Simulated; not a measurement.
# Heat capacity of Ti from its phonons

Ti in the cubic space group Fm3̄m, a = 4.056 Å. The phonons behind the curve were computed with PBEsol from force constants that density-functional perturbation theory gave on 4 × 4 × 4 wavevectors (a plane-wave cutoff of 420 eV and 16 × 16 × 16 k-points), at the computed lattice constants.

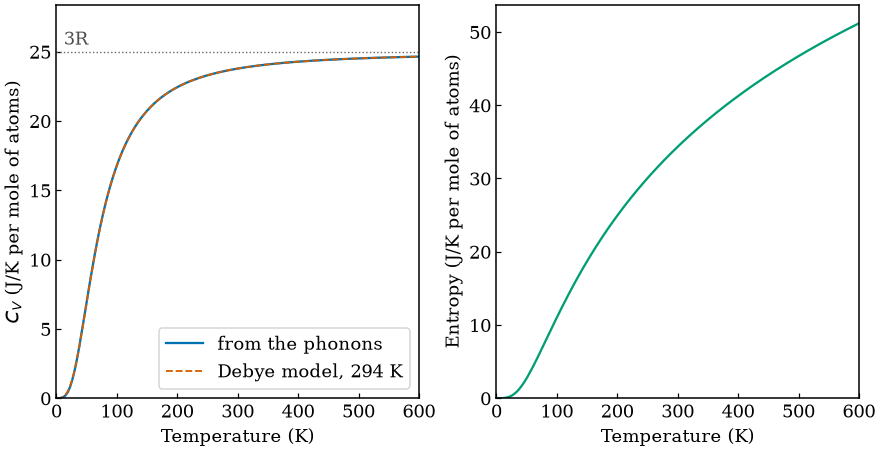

At 300 K the heat capacity is 23.8 J/K per mole of atoms, 95 % of the classical 3R = 24.9. It passes half of the classical value at 73 K. The highest phonon frequency is 232 cm⁻¹, which corresponds to 334 K: far below that temperature the stiffest modes are hardly excited. The dashed line is a Debye model with 294 K, taken from the second moment of the spectrum. It departs most near 19 K, where it is 0.1 J/K higher than the sum over the computed modes. The vibrational entropy at 300 K is 34.3 J/K per mole of atoms. All of this is harmonic, at constant volume.

This is not the usual form of Ti, which has the space group P6₃/mmc.

Cost of the run (DFPT phonons, PBEsol, Ti, 1 atom, k-mesh 16×16×16, cutoff 420 eV, q-mesh 4×4×4): 53 s of wall time on 4 threads of Arm Neoverse V2, shared host.
